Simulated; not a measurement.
# How fast a defect catches an electron: S_i in SrAl₂S₄

An S interstitial, placed in a void with 6 neighbours (S_i) in SrAl₂S₄ (Cccm), in a supercell of 56 atoms. It takes up an electron and goes from charge +1 to 0, without light: the energy goes into the lattice (PBEsol curves).

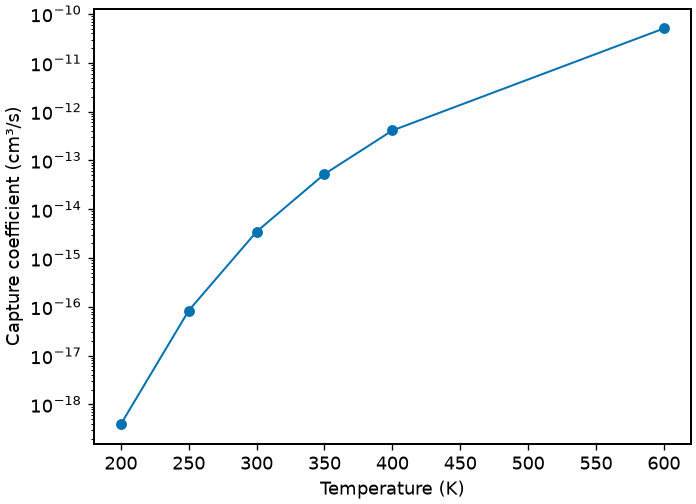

At 300 K the coefficient is 3.5 × 10⁻¹⁵ cm³/s. With 1 × 10¹⁵ such defects per cm³ a free electron would last about 0.29 s if nothing else caught it; capture with light isn't counted. From 200 to 600 K it changes by a factor of 1.3 × 10⁸, upwards, as is usual for capture by vibrations. Only one effective coordinate of the defect is counted, no long-range polar vibration of the host. In PBEsol each capture sets 2.44 eV free, which goes into vibrations; as the gap is too small there, the true figure may well be larger. Such rates depend exponentially on the curves, so errors of a power of ten or more are common, and a semilocal functional misplaces the level. Whether SrAl₂S₄ takes this structure at room conditions isn't tested here.

Values given without a source come from calculations.

Wall times in the study that this comes from, which may hold more runs than are used here, all on 4 threads of Arm Neoverse V2, shared host:

| run | level | formula | atoms | charge | k-mesh | cutoff | runs | wall time |
| --- | --- | --- | --- | --- | --- | --- | --- | --- |
| relaxation of atoms | PBEsol | Sr8Al16S33 | 57 | 0 | 1×1×1 | 420 eV | 1 | 50 s |
| relaxation of atoms | PBEsol, spin-polarised | Sr8Al16S33 | 57 | 0 to +1 | 1×1×1 | 420 eV | 2 | 56 s to 3.5 min each |
| relaxation of atoms | PBEsol | SrAl2S4 | 28 | 0 | 1×1×2 | 420 eV | 1 | 6.1 s |
| SCF, from a saved state | PBEsol | Sr8Al16S33 | 57 | 0 | 1×1×1 | 420 eV | 2 | 6.6 to 8.4 s each |
| SCF and fields at the nuclei, from a saved state | PBEsol, spin-polarised | Sr8Al16S33 | 57 | 0 to +1 | 1×1×1 | 420 eV | 2 | 13 to 15 s each |
| SCF | PBEsol | SrAl2S4 | 28 | 0 | 1×1×2 | 420 eV | 1 | 4.7 s |
| SCF and bands | PBEsol | SrAl2S4 | 14 | 0 | 6×6×3 | 420 eV | 2 | 31 to 40 s each |
| SCF, from a saved state | PBEsol, spin-polarised | Sr8Al16S33 | 57 | 0 to +1 | 1×1×1 | 420 eV to 820 eV | 14 | 7.2 to 65 s each |
| SCF | PBEsol, spin-polarised | Sr8Al16S33 | 57 | 0 | 1×1×1 | 820 eV | 1 | 70 s |
| SCF and states at listed k-points, from a saved state | PBEsol | SrAl2S4 | 14 | 0 | 6×6×3 | 420 eV | 1 | 5.5 s |
| capture-carriers (post-processing) | PBEsol | Sr8Al16S33 | 57 | 0 | – | – | 1 | 0.24 s |

Each time is that of one step. Some steps read the files of earlier runs, which need not all be listed here.
